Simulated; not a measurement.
## ZrO2 (Fm-3m): how ε∞ follows the gap

The empty bands of ZrO2 (Fm-3m) are shifted up rigidly by Δ, and ε∞ is computed for each shift.

Symmetry: Fm-3m, No. 225, cubic system. The conventional cell has a = 5.070 Å, b = 5.070 Å, c = 5.070 Å, α = 90.00°, β = 90.00°, γ = 90.00°. Around Zr on site a lie 8 O at 2.20 Å. O on site c has 4 Zr at 2.20 Å as nearest neighbours.

Method: PBE, independent particles, k-mesh 8×8×8 with interpolation inside its cells, Gaussian parameter 0.1 eV.

Launch of the response step: `dft run input.yaml --threads 4 --pin off --max-ram 8192MiB --backend cpu --events-out ev --progress --plain --runs-dir out`. The series took 18 s in all, on 4 threads of Intel(R) Xeon(R) Platinum 8375C CPU @ 2.90GHz (Ice Lake), on a shared host.

| Δ (eV) | ε∞ |
| --- | --- |
| 0.00 | ? |
| 0.40 | 5.668 |
| 0.80 | 5.459 |
| 1.20 | 5.270 |
| 1.60 | 5.099 |
| 2.00 | 4.942 |

With one effective transition at E₀ and fixed dipole strength, ε∞ − 1 = A/(E₀ + Δ), so 1/(ε∞ − 1) is linear in Δ.

Working, on the rows shown:

| x = Δ (eV) | y = 1/(ε∞ − 1) |
| --- | --- |
| 0.4 | 0.214225 |
| 0.8 | 0.224266 |
| 1.2 | 0.234192 |
| 1.6 | 0.243962 |
| 2 | 0.253678 |

Means: x̄ = 1.2, ȳ = 0.23406. Σ(x − x̄)(y − ȳ) = 0.03944, Σ(x − x̄)² = 1.6. Slope = 0.03944 / 1.6 = 0.02465; intercept = ȳ − slope · x̄ = 0.20448. Turned back into ε∞, the line misses the rows shown by at most 0.0026.

Q: Fill in the last column of the withheld row.

A: At x = 0 the line gives y = 0.20448, that is 5.890. The run gave 5.902, so the extrapolation is off by 0.012, 1.2 % of the range in the table.

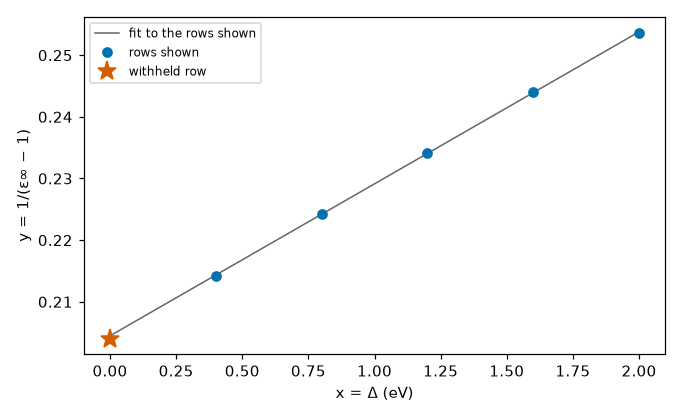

Refitted with all rows, the slope is 0.02482 and the intercept 0.20423. These give E₀ = intercept/slope = 8.2 eV, far above the least direct gap of 3.84 eV: most of the screening comes from transitions well over the edge. Over the first step ε∞ falls by 10 % per eV. The cell comes from an older database entry, whose edges can be off by a per cent or so. Excitons are left out and so are local fields; PBE gaps are as a rule too small. Spin-orbit coupling is left out.
